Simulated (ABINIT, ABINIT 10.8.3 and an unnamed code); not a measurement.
# Ga2O3 (C2/m): one GW calculation in two programs

Wanted: a cross-check of GW on Ga2O3 (C2/m) between programs and kinds of potentials.

Calculated with ABINIT 10.8.3 and the unnamed code; PBE and many-body steps on it, plane waves.

**1. Set-up**

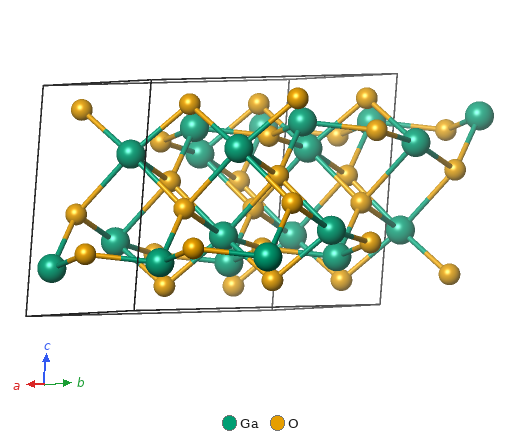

The starting structure, seen slightly off an axis (gallium teal, oxygen orange). 1×2×1 cells are drawn. This picture shows the conventional cell, with its axes. Some periodic images of atoms are drawn too.

The cell and positions come from the Crystallography Open Database and are kept as given unless a step says otherwise.

**2. Empty states on the mesh, 4×4×2 mesh, 216 bands**

This step: ABINIT 10.8.3; DFT, PBE, plane waves, norm-conserving pseudopotentials.

The sums over transitions need many empty states on a uniform mesh; this step solves for them.

run.abi reads:

```
acell 3*1.0 Angstrom
rprim 
  6.107000000000 -1.518550000000 0.000000000000
  6.107000000000 1.518550000000 0.000000000000
  -1.385988895900 0.000000000000 5.630008738000
ntypat 2
znucl 31 8
natom 10
typat 1 1 1 1 2 2 2 2 2 2
xred 
  0.090500000000 0.090500000000 0.794600000000
  0.909500000000 0.909500000000 0.205400000000
  0.658660000000 0.658660000000 0.314020000000
  0.341340000000 0.341340000000 0.685980000000
  0.164500000000 0.164500000000 0.109800000000
  0.835500000000 0.835500000000 0.890200000000
  0.173300000000 0.173300000000 0.563200000000
  0.826700000000 0.826700000000 0.436800000000
  0.495900000000 0.495900000000 0.256600000000
  0.504100000000 0.504100000000 0.743400000000
pp_dirpath "pseudos"
pseudos "Ga.upf, O.upf"
ecut 45
ngkpt 4 4 2
nshiftk 1
shiftk 0 0 0
kptopt 1
chksymbreak 0
iscf -2
irdden 1
istwfk *1
nband 216
nbdbuf 18
tolwfr 1e-09
nstep 60
prtvol 0
indata_prefix "in"
outdata_prefix "out"
tmpdata_prefix "tmp"
```

Started as:

```sh
OMP_NUM_THREADS=1 mpirun -n 4 abinit run.abi > log
```

Numbers of over 12 decimals in the logs are rounded to 6 here.

Output:

```text
.Version 10.8.3 of ABINIT. v10.8.2 released Aug 2026.

 Symmetries : space group C2/m (# 12); Bravais mC (1-face-center monocl.)
[... echo of the input left out ...]
== DATASET  1 ==================================================================
-   mpi_nproc: 4, omp_nthreads: 1 (-1 if OMP is not activated)

--- !DatasetInfo
iteration_state: {dtset: 1, }
dimensions: {natom: 10, nkpt: 14, mband: 216, nsppol: 1, nspinor: 1, nspden: 1, mpw: 10196, }
cutoff_energies: {ecut:  45.0, pawecutdg:  -1.0, }
[...]
2.54907    2.55964    2.59685    2.61027    2.61248    2.61551    2.62530    2.63375
   2.63490    2.68371    2.68565    2.71272    2.72689    2.73299    2.75085    2.77869
 prteigrs : prtvol=0 or 1, do not print more k-points.

== END DATASET(S) ==============================================================
================================================================================

 -outvars: echo values of variables after computation  --------
            nband         216
             nkpt          14
          spgroup          12
 [... the other variables as echoed above ...]

 Calculation completed.
```

The job ended after 6.6 min (4 MPI ranks of Arm Neoverse V2, shared host; peak memory 0.88 GiB).

Numbers from this step:

```
gap                                                           : 2.462 eV
k of the valence top                                          : 0.5, 0.5, 0.5
k of the conduction bottom                                    : 0, 0, 0
least direct gap                                              : 2.480 eV
k points computed                                             : 14
lowest point of the top converged band, above the valence top : 63.2205 eV
```

On this mesh the gap is 2.462 eV.

The density comes from a self-consistent run that is not shown.

**3. Screening, 4×4×2 mesh, 116 bands, screening to 98 eV**

The RPA dielectric matrix is built and inverted for each q.

This step: RPA screening on PBE, plane waves, norm-conserving pseudopotentials.

Changes to run.abi since step 2:

```diff
@@ -28,10 +28,11 @@
 chksymbreak 0
-iscf -2
-irdden 1
 istwfk *1
-nband 216
-nbdbuf 18
-tolwfr 1e-09
-nstep 60
-prtvol 0
+occopt 1
+irdwfk 1
+optdriver 3
+nband 116
+ecuteps 3.6
+inclvkb 2
+awtr 1
+symchi 1
 indata_prefix "in"
```

Output:

```text
.Version 10.8.3 of ABINIT. v10.8.2 released Aug 2026.

 Symmetries : space group C2/m (# 12); Bravais mC (1-face-center monocl.)
[... echo of the input left out ...]
== DATASET  1 ==================================================================
-   mpi_nproc: 4, omp_nthreads: 1 (-1 if OMP is not activated)

--- !DatasetInfo
iteration_state: {dtset: 1, }
dimensions: {natom: 10, nkpt: 14, mband: 116, nsppol: 1, nspinor: 1, nspden: 1, mpw: 10196, }
cutoff_energies: {ecut:  45.0, pawecutdg:  -1.0, }
electrons: {nelect:   1.20000000E+02, charge:   0.00000000E+00, occopt:   1.00000000E+00, tsmear:   1.00000000E-02, }

 SCREENING: Calculation of the susceptibility and dielectric matrices

 Based on a program developped by R.W. Godby, V. Olevano, G. Onida, and L. Reining.
 Incorporated in ABINIT by V. Olevano, G.-M. Rignanese, and M. Torrent.
.Using double precision arithmetic ; gwpc =  8

[... cell and pseudopotentials left out ...]
--------------------------------------------------------------------------------

 ==== K-mesh for the wavefunctions ====
 Number of points in the irreducible wedge :    14
[... list of points left out ...]
 Together with  4 symmetry operations and time-reversal symmetry
 yields    32 points in the full Brillouin Zone.

 ==== Q-mesh for the screening function ====
 Number of points in the irreducible wedge :    14
[... list of points left out ...]
 Together with  4 symmetry operations and time-reversal symmetry
 yields    32 points in the full Brillouin Zone.

 setmesh: FFT mesh size selected  =    45x   45x   45
          total number of points  =        91125

 vcoul_init : cutoff-mode = AUXILIARY_FUNCTION
 q-points for optical limit:   1
     1)      0.000010    0.000020    0.000030

- screening: taking advantage of time-reversal symmetry
- Maximum band index for partially occupied states nbvw = 60
- Remaining bands to be divided among processors   nbcw = 56
- Number of bands treated by each node ~14

 Number of electrons calculated from density =  120.0000; Expected =  120.0000
 average of density, n =  0.170290
 r_s =    1.1192
 omega_plasma =   39.8061 [eV]

 calculating chi0 at frequencies [eV] :
  1    0.000000E+00    0.000000E+00
  2    0.000000E+00    3.980612E+01

--------------------------------------------------------------------------------
  q-point number  1        q = ( 0.000000, 0.000000, 0.000000) [r.l.u.]
--------------------------------------------------------------------------------
[... chi0 elements left out ...]
 For q-point:  0.000010 0.000020 0.000030
  dielectric constant =   4.1019
  dielectric constant without local fields =   4.2744

  Average fulfillment of the sum rule on Im[epsilon] for q-point    1 :     21.38  [%]
[... wings left out ...]
  q-point number  2        q = ( 0.250000, 0.000000, 0.000000) [r.l.u.]
--------------------------------------------------------------------------------
[... chi0 elements left out ...]
  Average fulfillment of the sum rule on Im[epsilon] for q-point    2 :     24.49  [%]

 [... 12 further q-points ...]
```

Run time: 8 min. Hardware: 4 MPI ranks; peak memory 7.1 GiB; 32 min of CPU time.

Numbers from this step:

| Property | Result |
| --- | --- |
| ε∞ with local fields, on this mesh, along the program's q direction | 4.102 |
| the same without local fields | 4.274 |
| plasma frequency | 39.81 eV |
| plane waves in the screening matrix | 229 |

Local fields lower ε∞ by 4 %. On a Γ-centred mesh this coarse the value itself is usually too large, while a short band sum pulls it down.

**4. ABINIT, norm-conserving, Godby-Needs plasmon pole**

The self-energy is evaluated for the states that the input lists, and the levels follow from it, in one-shot runs by the linearised quasiparticle equation.

This step: G0W0 on PBE, plane waves, norm-conserving pseudopotentials.

Changes to run.abi since step 3:

```diff
@@ -31,8 +31,17 @@
 irdwfk 1
-optdriver 3
+optdriver 4
 nband 116
+gwcalctyp 0
+ecutsigx 45
+symsigma 1
+nkptgw 2
+kptgw 
+  0.5000000000 0.5000000000 0.5000000000
+  0.0000000000 0.0000000000 0.0000000000
+bdgw 
+  59 62
+  59 62
 ecuteps 3.6
-inclvkb 2
-awtr 1
-symchi 1
+irdscr 1
+ppmodel 1
 indata_prefix "in"
```

Output:

```text
.Version 10.8.3 of ABINIT. v10.8.2 released Aug 2026.

 Symmetries : space group C2/m (# 12); Bravais mC (1-face-center monocl.)
[... echo of the input left out ...]
== DATASET  1 ==================================================================
-   mpi_nproc: 4, omp_nthreads: 1 (-1 if OMP is not activated)

--- !DatasetInfo
iteration_state: {dtset: 1, }
dimensions: {natom: 10, nkpt: 14, mband: 116, nsppol: 1, nspinor: 1, nspden: 1, mpw: 10196, }
cutoff_energies: {ecut:  45.0, pawecutdg:  -1.0, }
electrons: {nelect:   1.20000000E+02, charge:   0.00000000E+00, occopt:   1.00000000E+00, tsmear:   1.00000000E-02, }

 SIGMA: Calculation of the GW corrections

 Based on a program developped by R.W. Godby, V. Olevano, G. Onida, and L. Reining.
 Incorporated in ABINIT by V. Olevano, G.-M. Rignanese, and M. Torrent.
.Using double precision arithmetic ; gwpc =  8

[... cell and pseudopotentials left out ...]
--------------------------------------------------------------------------------

 ==== K-mesh for the wavefunctions ====
 Number of points in the irreducible wedge :    14
[... list of points left out ...]
 Together with  4 symmetry operations and time-reversal symmetry
 yields    32 points in the full Brillouin Zone.

 ==== Q-mesh for screening function ====
 Number of points in the irreducible wedge :    14
[... list of points left out ...]
 Together with  4 symmetry operations and time-reversal symmetry
 yields    32 points in the full Brillouin Zone.

 vcoul_init : cutoff-mode = AUXILIARY_FUNCTION
 q-points for optical limit:   1
     1)      0.000010    0.000020    0.000030
 setmesh: FFT mesh size selected  =    72x   72x   72
          total number of points  =       373248

 Number of electrons calculated from density =  120.0000; Expected =  120.0000
 average of density, n =  0.170290
 r_s =    1.1192
 omega_plasma =   39.8061 [eV]

 === KS Band Gaps ===
  >>>> For spin  1
   Minimum direct gap =   2.4800 [eV], located at k-point      :   0.0000  0.0000  0.0000
   Fundamental gap    =   2.4620 [eV], Top of valence bands at :   0.5000  0.5000  0.5000
                                       Bottom of conduction at :   0.0000  0.0000  0.0000
 SIGMA fundamental parameters:
 PLASMON POLE MODEL  1
 number of plane-waves for SigmaX                10161
 number of plane-waves for SigmaC and W            229
 number of plane-waves for wavefunctions         10161
 number of bands                                   116
 number of independent spin polarizations            1
 number of spinorial components                      1
 number of k-points in IBZ                          14
 number of q-points in IBZ                          14
 number of symmetry operations                       4
 number of k-points in BZ                           32
 number of q-points in BZ                           32
 number of frequencies for dSigma/dE                 9
 frequency step for dSigma/dE [eV]                0.25
 number of omega for Sigma on real axis              0
 max omega for Sigma on real axis  [eV]           0.00
 zcut for avoiding poles [eV]                     0.10

 EPSILON^-1 parameters (SCR file):
 dimension of the eps^-1 matrix on file            229
 dimension of the eps^-1 matrix used               229
 number of plane-waves for wavefunctions         10161
 number of bands                                   116
 number of q-points in IBZ                          14
 number of frequencies                               2
 number of real frequencies                          1
 number of imag frequencies                          1

 matrix elements of self-energy operator (all in [eV])

 Perturbative Calculation

--- !SelfEnergy_ee
iteration_state: {dtset: 1, }
kpoint     : [   0.500,    0.500,    0.500, ]
spin       : 1
KS_gap     :    5.235
QP_gap     :    7.427
Delta_QP_KS:    2.193
data: !SigmaeeData |
     Band     E0 <VxcDFT>   SigX SigC(E0)      Z dSigC/dE  Sig(E)    E-E0       E
       59   4.569 -20.571 -26.474   5.284   0.792  -0.262 -21.062  -0.491   4.078
       60   5.156 -20.427 -26.459   5.454   0.791  -0.264 -20.884  -0.457   4.699
       61  10.391 -16.867 -11.909  -2.873   0.833  -0.201 -15.131   1.736  12.126
       62  10.522 -16.255 -11.224  -2.992   0.831  -0.203 -14.560   1.695  12.217

--- !SelfEnergy_ee
iteration_state: {dtset: 1, }
kpoint     : [   0.000,    0.000,    0.000, ]
spin       : 1
KS_gap     :    2.480
QP_gap     :    4.140
Delta_QP_KS:    1.660
data: !SigmaeeData |
     Band     E0 <VxcDFT>   SigX SigC(E0)      Z dSigC/dE  Sig(E)    E-E0       E
       59   4.876 -20.620 -26.337   5.185   0.792  -0.263 -21.041  -0.421   4.455
       60   5.138 -20.974 -26.969   5.401   0.793  -0.261 -21.445  -0.471   4.666
       61   7.618 -15.106 -10.903  -2.796   0.844  -0.185 -13.918   1.188   8.806
       62  10.904 -15.896 -10.511  -3.237   0.835  -0.197 -14.101   1.795  12.699

== END DATASET(S) ==============================================================
================================================================================

 -outvars: echo values of variables after computation  --------
           etotal      0.0000000000E+00
            nband         116
             nkpt          14
          spgroup          12
 [... the other variables as echoed above ...]

 Calculation completed.
```

It took 22 s on 4 MPI ranks; peak memory 6 GiB; 88 s of CPU time.

Numbers from this step:

| Quantity | Value |
| --- | --- |
| G0W0 gap on the points computed | 4.107 eV |
| starting gap on the mesh | 2.462 eV |
| k of the valence top | 0.5, 0.5, 0.5 |
| k of the conduction bottom | 0, 0, 0 |
| Z at the valence top | 0.791 |
| Z at the conduction bottom | 0.844 |
| least direct G0W0 gap on the computed points | 4.140 eV |

The gap on the mesh goes from 2.46 eV to 4.11 eV, a correction of +1.64 eV.

**5. Screening, 4×4×2 mesh, 116 bands, screening to 98 eV**

This step: RPA screening on PBE, plane waves, norm-conserving pseudopotentials.

Changes to run.abi since step 4:

```diff
@@ -31,17 +31,14 @@
 irdwfk 1
-optdriver 4
+optdriver 3
 nband 116
-gwcalctyp 0
-ecutsigx 45
-symsigma 1
-nkptgw 2
-kptgw 
-  0.5000000000 0.5000000000 0.5000000000
-  0.0000000000 0.0000000000 0.0000000000
-bdgw 
-  59 62
-  59 62
 ecuteps 3.6
-irdscr 1
-ppmodel 1
+inclvkb 2
+awtr 1
+symchi 1
+gwcalctyp 2
+nfreqre 16
+freqremax 40 eV
+nfreqim 8
+spmeth 1
+nomegasf 120
 indata_prefix "in"
```

Output:

```text
.Version 10.8.3 of ABINIT. v10.8.2 released Aug 2026.

 Symmetries : space group C2/m (# 12); Bravais mC (1-face-center monocl.)
[... echo of the input left out ...]
== DATASET  1 ==================================================================
-   mpi_nproc: 4, omp_nthreads: 1 (-1 if OMP is not activated)

--- !DatasetInfo
iteration_state: {dtset: 1, }
dimensions: {natom: 10, nkpt: 14, mband: 116, nsppol: 1, nspinor: 1, nspden: 1, mpw: 10196, }
cutoff_energies: {ecut:  45.0, pawecutdg:  -1.0, }
electrons: {nelect:   1.20000000E+02, charge:   0.00000000E+00, occopt:   1.00000000E+00, tsmear:   1.00000000E-02, }

 SCREENING: Calculation of the susceptibility and dielectric matrices

 Based on a program developped by R.W. Godby, V. Olevano, G. Onida, and L. Reining.
 Incorporated in ABINIT by V. Olevano, G.-M. Rignanese, and M. Torrent.
.Using double precision arithmetic ; gwpc =  8

[... cell and pseudopotentials left out ...]
--------------------------------------------------------------------------------

 ==== K-mesh for the wavefunctions ====
 Number of points in the irreducible wedge :    14
[... list of points left out ...]
 Together with  4 symmetry operations and time-reversal symmetry
 yields    32 points in the full Brillouin Zone.

 ==== Q-mesh for the screening function ====
 Number of points in the irreducible wedge :    14
[... list of points left out ...]
 Together with  4 symmetry operations and time-reversal symmetry
 yields    32 points in the full Brillouin Zone.

 setmesh: FFT mesh size selected  =    45x   45x   45
          total number of points  =        91125

 vcoul_init : cutoff-mode = AUXILIARY_FUNCTION
 q-points for optical limit:   1
     1)      0.000010    0.000020    0.000030

- screening: taking advantage of time-reversal symmetry
- Maximum band index for partially occupied states nbvw = 60
- Remaining bands to be divided among processors   nbcw = 56
- Number of bands treated by each node ~14

 Number of electrons calculated from density =  120.0000; Expected =  120.0000
 average of density, n =  0.170290
 r_s =    1.1192
 omega_plasma =   39.8061 [eV]

 calculating chi0 at frequencies [eV] :
  1    0.000000E+00    0.000000E+00
  2    2.666667E+00    0.000000E+00
  3    5.333333E+00    0.000000E+00
[...]
23    0.000000E+00    1.013793E+02
 24    0.000000E+00    1.427431E+02

--------------------------------------------------------------------------------
  q-point number  1        q = ( 0.000000, 0.000000, 0.000000) [r.l.u.]
--------------------------------------------------------------------------------
[... chi0 elements left out ...]
  [... further frequencies ...]

 No. of calculated frequencies >  15, stop printing
 For q-point:  0.000010 0.000020 0.000030
  dielectric constant =   4.1634
  dielectric constant without local fields =   4.3391

  Average fulfillment of the sum rule on Im[epsilon] for q-point    1 :     21.38  [%]
[... wings left out ...]
  q-point number  2        q = ( 0.250000, 0.000000, 0.000000) [r.l.u.]
--------------------------------------------------------------------------------
[... chi0 elements left out ...]
  [... further frequencies ...]

 No. of calculated frequencies >  15, stop printing
  Average fulfillment of the sum rule on Im[epsilon] for q-point    2 :     24.49  [%]

 [... 12 further q-points ...]
```

Wall time 8.6 min (4 MPI ranks); peak memory 7.5 GiB.

Numbers from this step:

- ε∞ with local fields, on this mesh, along the program's q direction: 4.163
- the same without local fields: 4.339
- plasma frequency: 39.81 eV
- plane waves in the screening matrix: 229

(Continued in part 2 of 3.)

[Paths, hosts, dates, memory and timing lines, banners, echoed tables and standing remarks are left out of the program output.]

[Logs are printed without paths, hosts, clocks, repeated set-up lines and the standing remarks that a program may print on its own settings, such as how far it seeks lower states.]

[Runs of the session that timed out or met a known fault of the program may be left out.]

[Hosts, paths, dates, database ids (printed as entryN), source tags and the programs' standing remarks are cut or masked in the printed files.]

[G0W0 gaps are taken among the corrected bands and points alone; a level outside them can change the order at an edge.]

[Where the unnamed code stands beside ABINIT at settings called matched, ABINIT's density can come from a denser mesh and the files from another edition; pairs whose starting gaps differed by over 0.03 eV were left out, so agreement reads better than it is.]
